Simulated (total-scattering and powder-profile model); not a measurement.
# NaNiIO₆: one structure, two pair distribution functions

NaNiIO₆ in the trigonal space group P312, with a = 4.997 Å and c = 5.308 Å (computed by DFT). Both functions were computed from this structure, cut at Q = 24 Å⁻¹.

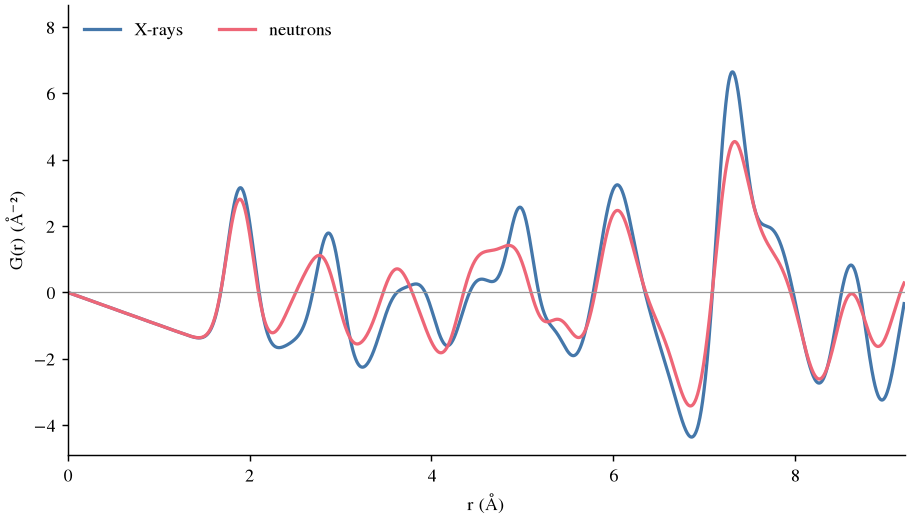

Every pair of atoms contributes at the same distance to both curves, but not with the same weight, since it counts by the product of what both atoms scatter. I–I pairs, nearest at 5.00 Å, have a weight of 11.61 with X-rays and 0.77 with neutrons (1 would be a pair of average scatterers). X-rays weigh atoms by their electrons (I 53, Ni 28, Na 11 and O 8), neutrons by nuclear scattering lengths (I 5.3 fm, Ni 10.3 fm, Na 3.6 fm and O 5.8 fm). The run says nothing on whether this crystal structure is the stable one.
